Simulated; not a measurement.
**The hydrogen on a lattice site H_O in TiO2 (Pbcn) at charge 0**

Wanted: the geometry of H_O at charge 0 in TiO2 (Pbcn), and the states that it brings. We take a cell of 96 host atoms with 1 O taken out and 1 H put in.

Main program and level: unnamed code; plane-wave PAW DFT, r2SCAN; relaxation and single points of a defect supercell.

## 1. Starting point

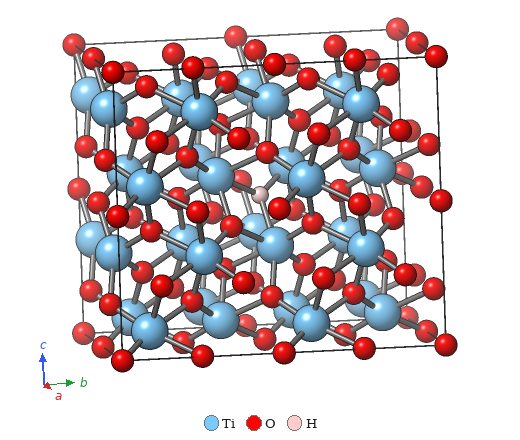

The cell as given, slightly off an axis (titanium blue, oxygen red, hydrogen pink). Bonds to atoms that aren't drawn are left out. Some periodic images of atoms are drawn too.

The cell holds 96 atoms: 32 Ti, 63 O and 1 H. Its edges and angles: a = 9.092 Å, b = 11.028 Å, c = 9.789 Å, α = 90.0°, β = 90.0°, γ = 90.0°. It derives from TiO2 (space group Pbcn). Nearest the centre at fractional (0.386, 0.559, 0.540): H47 at 0.00 Å, Ti39 at 1.87 Å, Ti76 at 1.95 Å, Ti62 at 2.10 Å, O54 at 2.58 Å, O94 at 2.66 Å, O17 at 2.76 Å, O41 at 2.76 Å.

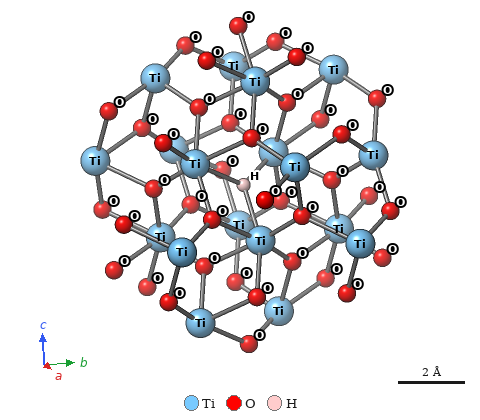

The atoms within 5 Å of the centre.

Known beforehand: the electronic dielectric constant, (8.12, 6.56, 7.66), and the static one, (96.87, 32.60, 88.33), computed on the host (DFPT, PBEsol, on the r2SCAN cell), and a cell off the functional's own equilibrium shifts the ionic part.

The cell's shortest repeat is 9.1 Å.

The total moment is held at 1 μB.

## 2. Geometry, r2SCAN

Each atom starts 0.05 Å or so off its site in a random direction. Forces are taken at one point at (¼, ¼, ¼). The electron count is odd, so at least one spin is unpaired; this run locks the moment at 1 μB.

q0_M1.relax/input.yaml reads:

```yaml
crystal:
  lattice:
    - [9.09219236, 0.0, 0.0]
    - [0.0, 11.02767219, 0.0]
    - [0.0, 0.0, 9.78926936]
  atoms:
    - { symbol: Ti, position: [0.25, 0.33790918, 0.375] }
    - { symbol: Ti, position: [0.0, 0.41209082, 0.125] }
[... 3 atom lines left out ...]
    - { symbol: O, position: [0.11443544, 0.44091944, 0.45958336] }
    - { symbol: O, position: [0.38556456, 0.44091944, 0.29041664] }
[... 1 atom line left out ...]
    - { symbol: O, position: [0.36443544, 0.19091944, 0.29041664] }
[... 2 atom lines left out ...]
    - { symbol: O, position: [0.13556456, 0.19091944, 0.45958336] }
    - { symbol: Ti, position: [0.25, 0.33790918, 0.875] }
    - { symbol: Ti, position: [0.0, 0.41209082, 0.625] }
    - { symbol: Ti, position: [0.25, 0.16209082, 0.625] }
[... 1 atom line left out ...]
    - { symbol: O, position: [0.36443544, 0.30908056, 0.54041664] }
[... 1 atom line left out ...]
    - { symbol: O, position: [0.38556456, 0.44091944, 0.79041664] }
    - { symbol: O, position: [0.13556456, 0.30908056, 0.70958336] }
    - { symbol: O, position: [0.36443544, 0.19091944, 0.79041664] }
[... 3 atom lines left out ...]
    - { symbol: Ti, position: [0.25, 0.83790918, 0.375] }
[... 1 atom line left out ...]
    - { symbol: Ti, position: [0.25, 0.66209082, 0.125] }
    - { symbol: Ti, position: [0.0, 0.58790918, 0.375] }
[... 4 atom lines left out ...]
    - { symbol: O, position: [0.36443544, 0.69091944, 0.29041664] }
    - { symbol: O, position: [0.11443544, 0.55908056, 0.20958336] }
[... 1 atom line left out ...]
    - { symbol: O, position: [0.13556456, 0.69091944, 0.45958336] }
    - { symbol: Ti, position: [0.25, 0.83790918, 0.875] }
[... 1 atom line left out ...]
    - { symbol: Ti, position: [0.25, 0.66209082, 0.625] }
    - { symbol: Ti, position: [0.0, 0.58790918, 0.875] }
    - { symbol: O, position: [0.36443544, 0.80908056, 0.54041664] }
[... 2 atom lines left out ...]
    - { symbol: O, position: [0.13556456, 0.80908056, 0.70958336] }
    - { symbol: O, position: [0.36443544, 0.69091944, 0.79041664] }
    - { symbol: O, position: [0.11443544, 0.55908056, 0.70958336] }
    - { symbol: H, position: [0.38556456, 0.55908056, 0.54041664] }
[... 1 atom line left out ...]
    - { symbol: Ti, position: [0.75, 0.33790918, 0.375] }
    - { symbol: Ti, position: [0.5, 0.41209082, 0.125] }
[... 3 atom lines left out ...]
    - { symbol: O, position: [0.61443544, 0.44091944, 0.45958336] }
[... 1 atom line left out ...]
    - { symbol: O, position: [0.63556456, 0.30908056, 0.20958336] }
[... 3 atom lines left out ...]
    - { symbol: O, position: [0.63556456, 0.19091944, 0.45958336] }
[... 1 atom line left out ...]
    - { symbol: Ti, position: [0.5, 0.41209082, 0.625] }
[... 3 atom lines left out ...]
    - { symbol: O, position: [0.61443544, 0.44091944, 0.95958336] }
[... 1 atom line left out ...]
    - { symbol: O, position: [0.63556456, 0.30908056, 0.70958336] }
[... 4 atom lines left out ...]
    - { symbol: Ti, position: [0.75, 0.83790918, 0.375] }
[... 2 atom lines left out ...]
    - { symbol: Ti, position: [0.5, 0.58790918, 0.375] }
[... 1 atom line left out ...]
    - { symbol: O, position: [0.61443544, 0.94091944, 0.45958336] }
[... 3 atom lines left out ...]
    - { symbol: O, position: [0.61443544, 0.55908056, 0.20958336] }
[... 1 atom line left out ...]
    - { symbol: O, position: [0.63556456, 0.69091944, 0.45958336] }
[... 1 atom line left out ...]
    - { symbol: Ti, position: [0.5, 0.91209082, 0.625] }
    - { symbol: Ti, position: [0.75, 0.66209082, 0.625] }
    - { symbol: Ti, position: [0.5, 0.58790918, 0.875] }
[... 3 atom lines left out ...]
    - { symbol: O, position: [0.63556456, 0.80908056, 0.70958336] }
[... 1 atom line left out ...]
    - { symbol: O, position: [0.61443544, 0.55908056, 0.70958336] }
    - { symbol: O, position: [0.88556456, 0.55908056, 0.54041664] }
    - { symbol: O, position: [0.63556456, 0.69091944, 0.95958336] }
  host:
    repeats: [2, 2, 2]
    atoms:
      - { symbol: Ti, position: [0.5, 0.67581836, 0.75] }
      - { symbol: Ti, position: [0.0, 0.82418164, 0.25] }
      # ... 10 more atoms of the perfect host
basis:
  ecutwfc: 500
  xc_grid: 2
hamiltonian:
  xc: r2scan
  pseudopotentials: { kind: paw, paw: { folder: soft_1 } }
kpoints:
  mp_grid: { grid: [1, 1, 1], shift: [0.25, 0.25, 0.25] }
magnetization:
  spin_polarized: true
  initial_magnetization: 1
  spin_locking: { lock_magnetization: hard }
scf:
  occupations: { method: fixed }
  max_iter: 80
output:
  forces: true
  charged_corrections:
    epsilon: [8.12, 6.56, 7.66]
    static_epsilon: [96.87, 32.6, 88.33]
    defect_position: [0.385565, 0.559081, 0.540417]
relax:
  f_tol: 0.02
  max_steps: 80
  random_displacement: { amplitude: 0.05, seed: 6198 }
checkpoint:
  write: "../q0_M1.relax.run"
  compress: false
  write_wavefunctions: true
  write_every: 100000
```

Run with:

```bash
dft run input.yaml --threads 4 --pin off --max-ram 15073MiB --backend cpu --events-out ev --progress --plain --runs-dir out
```

Numbers of over 12 decimals in the logs are rounded to 6 here.

The log of the run:

```text
[... repeated set-up lines and file paths are left out, and long positions are rounded to six places ...]
Warning: This run holds its total moment fixed (magnetization.spin_locking.lock_magnetization: hard) and mixes its density by anderson or broyden (scf.mixing.algorithm, typed or taken by auto). [...]
Engine: dft, aarch64-unknown-linux-gnu
Pseudopotentials: kind: paw
Pseudopotential: Ti, paw, valence charge 12, recommended cutoff 500 eV (meta_gga), soft_1/Ti.paw
Pseudopotential: O, paw, valence charge 6, recommended cutoff 500 eV (meta_gga), soft_1/O.paw
Pseudopotential: H, paw, valence charge 1, recommended cutoff 500 eV (meta_gga), soft_1/H.paw
Functional definition: r2SCAN
  parameter k0 = 0.174
  parameter k1 = 0.065
  parameter a1 = 4.9479
  exchange = r2scan_x(k0 = k0, k1 = k1, a1 = a1)
  correlation = r2scan_c
Crystal: 96 atoms, lattice volume = 981.528 Å³
Basis set: ecut = 500 eV, 24899 PW (Γ), exchange–correlation on 144×162×144 points (8 copies of the dense FFT grid, shifted against one another)
Bands: 478, of which v1, the nominal top of the filled ones, is band 382 counted from 1 (381 counted from 0)
Symmetry: 1 space group operations
k-points: 1
Non-local potential: Ti, projectors of the file, l = 0: 3, l = 1: 2, l = 2: 3, l = 3: 1
Non-local potential: O, projectors of the file, l = 0: 2, l = 1: 2, l = 2: 1
Non-local potential: H, projectors of the file, l = 0: 2, l = 1: 1
PAW form: soft (Blöchl's): semilocal exchange-correlation on the pseudo side does not see the compensation charge
PAW frozen core: Ti, regenerated for the run's functional (the file was generated under x = pbe(κ = 0.804, μ = 0.219515), c = pbe(β = 0.066725))
PAW frozen core: O, regenerated for the run's functional (the file was generated under x = pbe(κ = 0.804, μ = 0.219515), c = pbe(β = 0.066725))
PAW one-centre angular grid: Ti, 590 points (default); XC on 160 Gauss nodes
PAW one-centre angular grid: O, 302 points (default); XC on 160 Gauss nodes
PAW one-centre angular grid: H, 302 points (default); XC on 160 Gauss nodes
Initial density: superposition of atomic densities (chi_scale 0.1, normalization cell, long waves kept (reshape's long-wave potential 0.27 eV rms))
Starting moments: Σ|m| = 1 μB on 96 of 96 sites
Initial wavefunctions: pseudopotential atomic-orbital guess
Functional: x = r2scan, c = r2scan; τ floored in thin density (d = 2e-4 eV/Å³)
SCF iter   1: F=—  HF=-116122.708337 eV  |F-HF|=—  |Δ(HF+E_count)|=         —  Δρ=4.01e-2 (↑4.01e-2 ↓4.00e-2)  dr2=6.53e1  dr2_τ=2.65e0  dr2_m=2.01e-1  M=1.000 μB ∫|m|=1.074 μB  β_m=1.20  ethr=3.10e-3  ⟨swp⟩=4.0  Hψ=2596  notcnv=0  defer=176
preconditioner: auto → Resta (q_TF=auto, 2.616 Å⁻¹)  ε∞=7.2  [insulator: Δε(μ)=0.137 eV  Ē_g=10.757 eV  n_scr=286 (ndim 8)  ℏωp=26.7 eV  f_vac=0.000  ε∞_Penn≈7.2]
spin=Collinear: Resta preconditioning applied to the charge; magnetization (m = ρ↑ − ρ↓) channel mixes plain (no charge-response kernel on spin).
SCF iter   2: F=—  HF=-116121.867818 eV  |F-HF|=—  |Δ(HF+E_count)|=   8.41e-1  Δρ=2.26e-2 (↑2.24e-2 ↓2.26e-2)  dr2=1.85e1  dr2_τ=2.89e-1  dr2_m=4.71e-3  M=1.000 μB ∫|m|=1.125 μB  β_m=1.20  ethr=3.10e-3  ⟨swp⟩=2.0  Hψ=1538  notcnv=0  defer=182  κ⁻¹=1.0e0(r=1)
SCF iter   3: F=—  HF=-116124.046473 eV  |F-HF|=—  |Δ(HF+E_count)|=    2.18e0  Δρ=1.49e-2 (↑1.49e-2 ↓1.48e-2)  dr2=6.60e0  dr2_τ=9.32e-2  dr2_m=1.80e-3  M=1.000 μB ∫|m|=1.232 μB  β_m=1.20  ethr=2.43e-3  ⟨swp⟩=3.0  Hψ=2030  notcnv=0  defer=182  κ⁻¹=6.4e-2(r=2)
SCF iter   4: F=—  HF=-116124.845573 eV  |F-HF|=—  |Δ(HF+E_count)|=   7.99e-1  Δρ=7.26e-3 (↑7.13e-3 ↓7.26e-3)  dr2=1.54e0  dr2_τ=2.33e-2  dr2_m=2.80e-3  M=1.000 μB ∫|m|=1.216 μB  β_m=1.20  ethr=8.64e-4  ⟨swp⟩=3.5  Hψ=1379  notcnv=0  defer=180  κ⁻¹=2.1e-2(r=3)
SCF iter   5: F=—  HF=-116124.987509 eV  |F-HF|=—  |Δ(HF+E_count)|=   1.42e-1  Δρ=2.67e-3 (↑2.67e-3 ↓2.54e-3)  dr2=1.90e-1  dr2_τ=3.88e-3  dr2_m=1.33e-3  M=1.000 μB ∫|m|=1.256 μB  β_m=1.20  ethr=2.02e-4  ⟨swp⟩=2.0  Hψ=1581  notcnv=0  defer=170  κ⁻¹=2.3e-3(r=4)
SCF iter   6: F=—  HF=-116125.028723 eV  |F-HF|=—  |Δ(HF+E_count)|=   4.12e-2  Δρ=1.56e-3 (↑1.56e-3 ↓1.41e-3)  dr2=6.06e-2  dr2_τ=1.36e-3  dr2_m=2.56e-3  M=1.000 μB ∫|m|=1.250 μB  β_m=1.20  ethr=2.49e-5  ⟨swp⟩=3.0  Hψ=1514  notcnv=0  defer=189  κ⁻¹=9.4e-4(r=5)
SCF iter   7: F=—  HF=-116125.037627 eV  |F-HF|=—  |Δ(HF+E_count)|=   8.90e-3  Δρ=1.12e-3 (↑1.12e-3 ↓1.04e-3)  dr2=3.58e-2  dr2_τ=6.53e-4  dr2_m=3.05e-4  M=1.000 μB ∫|m|=1.257 μB  β_m=1.20  ethr=7.94e-6  ⟨swp⟩=2.5  Hψ=1510  notcnv=0  defer=189  κ⁻¹=2.4e-4(r=6)
SCF iter   8: F=—  HF=-116125.046717 eV  |F-HF|=—  |Δ(HF+E_count)|=   9.09e-3  Δρ=8.09e-4 (↑8.09e-4 ↓5.18e-4)  dr2=1.32e-2  dr2_τ=2.95e-4  dr2_m=1.21e-3  M=1.000 μB ∫|m|=1.260 μB  β_m=1.20  ethr=4.69e-6  ⟨swp⟩=3.0  Hψ=1517  notcnv=0  defer=189  κ⁻¹=1.0e-4(r=7)
SCF iter   9: F=—  HF=-116125.048224 eV  |F-HF|=—  |Δ(HF+E_count)|=   1.51e-3  Δρ=5.04e-4 (↑5.04e-4 ↓3.67e-4)  dr2=6.19e-3  dr2_τ=1.00e-4  dr2_m=2.36e-4  M=1.000 μB ∫|m|=1.264 μB  β_m=1.20  ethr=1.74e-6  ⟨swp⟩=2.0  Hψ=1512  notcnv=0  defer=189  κ⁻¹=3.9e-5(r=8)
[...]
relax step   6: F+E_penalty+E_count = -116127.01892289 eV  Δ(F+E_penalty+E_count) = -1.704e-3 eV  max|allowed force component| = 7.355e-2 eV/Å  Δτ_max = 0.0736 Å  (14 SCF iters, accepted)
relax step   7: F+E_penalty+E_count = -116127.01927217 eV  Δ(F+E_penalty+E_count) = -3.493e-4 eV  max|allowed force component| = 1.037e-1 eV/Å  Δτ_max = 0.0354 Å  (14 SCF iters, accepted)
relax step   8: F+E_penalty+E_count = -116127.02301595 eV  Δ(F+E_penalty+E_count) = -3.744e-3 eV  max|allowed force component| = 2.335e-2 eV/Å  Δτ_max = 0.0061 Å  (8 SCF iters, dr2 threshold 9.85e-6 eV, accepted)
[...]
relax step   9: F+E_penalty+E_count = -116127.02321269 eV  Δ(F+E_penalty+E_count) = -1.967e-4 eV  max|allowed force component| = 1.462e-2 eV/Å  Δτ_max = 0.0023 Å  (10 SCF iters, accepted)
NSCF: frozen V_eff on 1 k-points
the band table was solved once a step of the walk had ended and its energy, with any forces and stress, was formed, with the checks that follow a solve (3530 applications of the Hamiltonian). They found nothing against the state; [...]
iter 1 solved again at ethr=2.18e-12 eV; its pass at ethr=3.10e-3 eV (dr2=1.67e-8 eV) is discarded
SCF iter   1: F=—  HF=-116127.023213 eV  |F-HF|=—  |Δ(HF+E_count)|=         —  Δρ=7.96e-7 (↑7.96e-7 ↓6.87e-7)  dr2=1.65e-8  dr2_τ=3.06e-10  dr2_m=4.74e-10  M=1.000 μB ∫|m|=1.308 μB  β_m=1.20  ethr=2.18e-12  ⟨swp⟩=2.0  Hψ=3374  notcnv=0
SCF iter   2: F=-116127.023213 eV  HF=-116127.023213 eV  |F-HF|=1.83e-9  |Δ(HF+E_count)|=   2.60e-9  Δρ=5.19e-7 (↑5.19e-7 ↓5.17e-7)  dr2=7.99e-9  dr2_τ=1.27e-10  dr2_m=6.48e-11  M=1.000 μB ∫|m|=1.308 μB  ethr=2.17e-12  ⟨swp⟩=2.0  Hψ=1676  notcnv=0
SCF 10 converged in 2 iterations: F = -116127.023213 eV  dr2 = 7.99e-9
NSCF: frozen V_eff on 1 k-points
the band table was solved once a step of the walk had ended and its energy, with any forces and stress, was formed, with the checks that follow a solve (2613 applications of the Hamiltonian). They found nothing against the state; [...]
SCF converged after 2 iterations
Stability not checked: this state was not tested for a lower state beside it, because the mixer in use, unlike msr1, does not test its closes by its own steps (another_mixer; see scf.mixing.algorithm and scf.lower_state_search)
Magnetization: 1.0000 μB (382.0000 up, 381.0000 down)
Absolute magnetization: 1.3059 μB (∫|ρ↑−ρ↓|, with the PAW one-centre terms)
Spin contamination: 0.0044 ħ² per cell (⟨S²⟩ above its minimum at these occupations)
Per-site moments (μB) at R_I (Å): [(0.012762, 0.769963), (0.00959703, 0.766138), (0.00360653, 0.770489), [... 93 left out ...]
Free energy (F): -116127.023213 eV
Harris-Foulkes:  -116127.023213 eV  (|F-HF|=1.83e-9)
Internal energy: -116127.023213 eV  (E = F + TS)
E sigma→0 (E₀):  -116127.023213 eV
Fermi energy:    11.492876 (↑ 11.492876, ↓ 8.384426) eV
--- Per-component energies (eV) ---
  E_band       = -6877.572808
  E_kinetic    = 19645.738702
  E_local      = -49661.583650  (includes V_loc(G=0)·N_el)
  E_nonlocal   = 5043.158641
  E_hartree    = 18722.033691
  E_xc         = -8126.831000
  E_vxc        = -11676.347449  (∫ρ·V_xc dr)
  E_paw        = -43908.178848  (= ΣΔE_a)
  E_vpaw       = -8419.120371  (= ΣTr[D̂ρ^β])
  E_aug_tail   = 0.016284  (compensation charges beyond the density's cutoff)
  E_vtau       = 746.497805  (kinetic-family band-sum trace: ∫τ·v_τ [+ j·A + Jᵃ·Aᵃ] dr)
  E_ewald      = -57831.254137
  E_core_change = -10.122895  (= ΣΔE_core)
  E_smearing   = -0.000000  (= −TS)
  E_closure    = 0.000000  (closes the sum)
  Σ components = -116127.023213   (vs F -116127.023213, Δ=0.00e0)
--- Forces (eV/Å), atoms counted from 1 ---
  atom   1  Ti    -0.00430875    -0.00129472    -0.00106768
  atom   2  Ti     0.00114868    -0.00395845    -0.00539553
  [... 4 atoms left out ...]
  atom   7  O      0.00234676     0.00176254    -0.00204908
  [... 9 atoms left out ...]
  atom  17  O      0.00230519     0.00014598     0.00092314
  [... 1 atom left out ...]
  atom  19  O      0.00096385     0.00031723    -0.00212763
  [... 19 atoms left out ...]
  atom  39  Ti    -0.00405838     0.00756622    -0.00351799
  [... 1 atom left out ...]
  atom  41  O     -0.00155260    -0.00041881    -0.00173154
  [... 5 atoms left out ...]
  atom  47  H      0.00191108    -0.00327794     0.00171186
  [... 6 atoms left out ...]
  atom  54  O     -0.00497160     0.00618479    -0.00009847
  [... 7 atoms left out ...]
  atom  62  Ti     0.00144622     0.00159931     0.00168049
  [... 13 atoms left out ...]
  atom  76  Ti     0.00425701    -0.00108724    -0.01458623
  [... 17 atoms left out ...]
  atom  94  O      0.00015454     0.00050227     0.00214400
  [... 2 atoms left out ...]
  max |Σ_I F_I| component: 1.40e-3 eV/Å
--- Band table (eV) ---
  k-point 0 ↑: bands = ["-50.0624", "-50.0607", "-50.0581", "-50.0522", [... 470 left out ...] "13.5110", "13.5900", "13.6064", "13.9937"]
  k-point 0 ↓: bands = ["-50.0565", "-50.0428", "-50.0410", "-50.0394", [... 470 left out ...] "13.5603", "13.6323", "13.6436", "14.0774"]
--- Relaxed structure (9 steps of the walk, 9 accepted, 0 SCFs on fresh bases) ---
  F+E_penalty+E_count = -116127.02321269 eV   max|allowed force component| = 1.462e-2 eV/Å
  atoms:
    - { symbol: Ti, position: [0.251012, 0.338340, 0.376472] }
    - { symbol: Ti, position: [0.001520, 0.412534, 0.126673] }
    [... 4 atoms left out ...]
    - { symbol: O, position: [0.384340, 0.442447, 0.291217] }
    [... 9 atoms left out ...]
    - { symbol: O, position: [0.364060, 0.311844, 0.540958] }
    [... 1 atom left out ...]
    - { symbol: O, position: [0.383683, 0.442300, 0.787538] }
    [... 19 atoms left out ...]
    - { symbol: Ti, position: [0.237673, 0.674040, 0.632006] }
    [... 1 atom left out ...]
    - { symbol: O, position: [0.365251, 0.807840, 0.539580] }
    [... 5 atoms left out ...]
    - { symbol: H, position: [0.386065, 0.561490, 0.540322] }
    [... 6 atoms left out ...]
    - { symbol: O, position: [0.612032, 0.441495, 0.460224] }
    [... 7 atoms left out ...]
    - { symbol: Ti, position: [0.504866, 0.409476, 0.628939] }
    [... 13 atoms left out ...]
    - { symbol: Ti, position: [0.505333, 0.584760, 0.370699] }
    [... 17 atoms left out ...]
    - { symbol: O, position: [0.610212, 0.558319, 0.706089] }
    [... 2 atoms left out ...]
```

Wall time 18 min (4 threads of Arm Neoverse V2, shared host); peak memory 6.8 GiB; 70 min of CPU time.

Step by step:

| step | energy less that of the first step (eV) | largest force component (eV/Å) |
| --- | --- | --- |
| 1 | 0.0000 | 1.8125 |
| 2 | -1.5137 | 0.7756 |
| 3 | -1.9185 | 0.3133 |
| 4 | -1.9372 | 0.3227 |
| 5 | -1.9665 | 0.0769 |
| 6 | -1.9682 | 0.0735 |
| 7 | -1.9686 | 0.1037 |
| 8 | -1.9723 | 0.0233 |
| 9 | -1.9725 | 0.0146 |

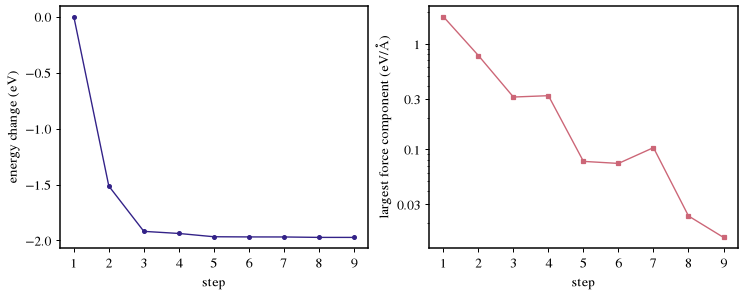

Energy and largest force along the relaxation.

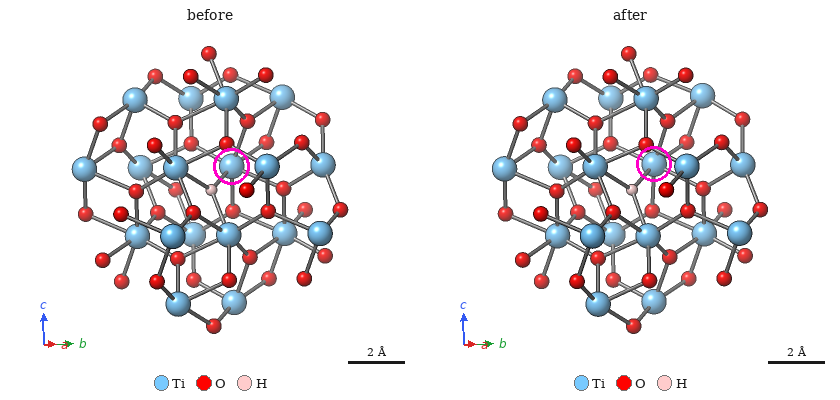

Before and after: the atoms that start within 5 Å of the centre. Ti39, which moves most, is ringed if it is among them.

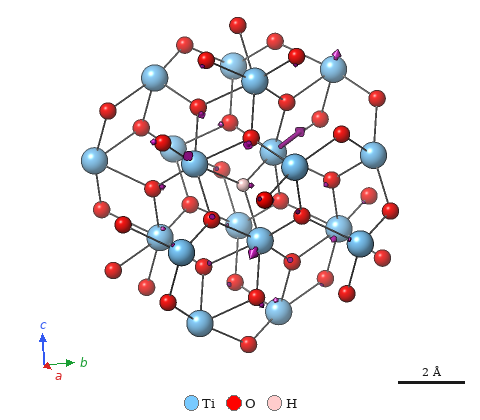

Displacements in the relaxation from the typed sites near the centre, exaggerated, the mean shift taken out; the longest in the cell stands for 0.18 Å.

The atoms that moved most (Å, from the sites as typed, ahead of the random displacement, the mean shift of all atoms taken out):

| atom | dx | dy | dz | length |
| --- | --- | --- | --- | --- |
| Ti39 | -0.111 | 0.130 | 0.067 | 0.184 |
| Ti76 | 0.049 | -0.036 | -0.043 | 0.075 |
| Ti62 | 0.045 | -0.031 | 0.037 | 0.066 |
| Ti38 | -0.024 | 0.041 | -0.026 | 0.054 |
| O94 | -0.037 | -0.010 | -0.036 | 0.053 |
| Ti37 | 0.018 | 0.009 | 0.048 | 0.052 |
| Ti61 | 0.024 | -0.011 | 0.028 | 0.039 |
| O19 | -0.016 | 0.014 | -0.030 | 0.036 |

The largest force component ends at 0.0146 eV/Å, within the tolerance of 0.02 eV/Å. The energy fell by 1.97 eV, counted from the randomly displaced start.

Neighbours of H47 at the end:

| atom | distance (Å) |
| --- | --- |
| Ti76 | 2.000 |
| Ti39 | 2.041 |
| Ti62 | 2.175 |
| O54 | 2.567 |
| O94 | 2.605 |
| O41 | 2.723 |
| O19 | 2.754 |
| O17 | 2.760 |
| O7 | 2.770 |
| O84 | 2.779 |
| O36 | 2.788 |

(Part 1 of 2 ends here.)

[Logs are printed without paths, hosts, clocks, repeated set-up lines and the standing remarks that a program may print on its own settings, such as how far it seeks lower states.]

[Hosts, paths, dates, database ids (printed as entryN), source tags and the programs' standing remarks are cut or masked in the printed files.]

[A defect's name tells the site on which it was built; relaxed atoms can leave that site.]

[For some hosts the program warned that the k-mesh of the response run may be too coarse for force constants and the static dielectric constant; such warnings are not shown here.]
